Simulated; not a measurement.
# AlRu (Pm-3m): heat capacity C_V against temperature, fitted and tested on a withheld row

System: AlRu (Pm-3m), 1 Al and 1 Ru in the cell. Cell as run: a = 2.976, b = 2.976, c = 2.976 Å, angles 90.0, 90.0, 90.0°, 2 atoms. From the study “AlRu (Pm-3m): phonons and vibrational spectra”.

Method: DFT PBEsol, scalar-relativistic, plane waves, PAW; PAW set soft_1. Settings shared by all rows: cutoff 420 eV, 16×16×16 k-mesh, 4×4×4 q-mesh, Methfessel-Paxton occupations, smearing width 0.2 eV, PAW set soft 1. The phonon runs are without spin polarisation, although the cell has an odd electron count. These are harmonic frequencies at zero temperature: anharmonic shifts, linewidths and thermal expansion are left out.

Harmonic thermodynamic functions per atom, from the density of states. Interpolated from a 4×4×4 q mesh.

Computed values, one withheld:

```
temperature (K)  heat capacity C_V (J/mol-atom/K)
              0                              0.00
             50                              3.62
            100                             11.19
            200                             19.35
            300                             22.15
            400                             23.30
            500                             23.87
            600                             24.19
            700                                 ?
            800                             24.51
            900                             24.60
           1000                             24.67
```

**Question.** What heat capacity C_V should the row at temperature = 700 K hold? Fit a suitable law to the other rows.

**Law.** At high temperature the harmonic heat capacity approaches 3R as C_V = 3R (1 − Θ²/20T² + b/T⁴), a parabola in 1/T², with Θ the second-moment Debye temperature. Only rows above 0.85 × 3R are used. In symbols, C_V = c0 + c1 w + c2 w², w = 10⁴/T², with heat capacity C_V in J/mol-atom/K.

**Fit.** Least squares on 7 rows gives c0 = 24.9406, c1 = -27.7084 and c2 = 23.3394.

```csv
temperature (K),w,computed,fit,computed − fit
300,0.11111,22.15,22.150,0.000
400,0.0625,23.30,23.300,0.000
500,0.04,23.87,23.870,0.000
600,0.027778,24.19,24.189,0.001
800,0.015625,24.51,24.513,-0.003
900,0.012346,24.60,24.602,-0.002
1000,0.01,24.67,24.666,0.004
```

The intercept, 24.94, stands against 3R = 24.94 J/(mol K). From the linear term, Θ = √(−20 × 10⁴ c1 / c0) = 471 K.

**Prediction.** At temperature = 700 K, w = 0.020408, so the law predicts 24.385 J/mol-atom/K. The computed value is 24.38 J/mol-atom/K, within one unit of its last digit of the prediction. The row lies between fitted rows, so this is an interpolation. The miss is of the size of the rounding of the printed values.

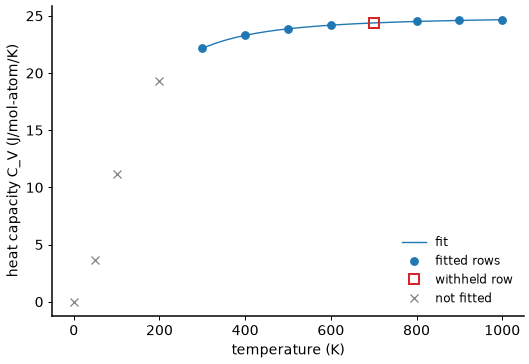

The rows, the fitted law and the withheld row.

Measured cost: 4.4 min on 4 threads of Arm Neoverse V1, shared host (DFPT phonons, PBEsol, AlRu, 2 atoms, k-mesh 16×16×16, cutoff 420 eV, q-mesh 4×4×4).

[Logs are printed without paths, hosts, clocks, repeated set-up lines and the standing remarks that a program may print on its own settings, such as how far it seeks lower states.]

[Hosts, paths, dates, database ids (printed as entryN), source tags and the programs' standing remarks are cut or masked in the printed files.]
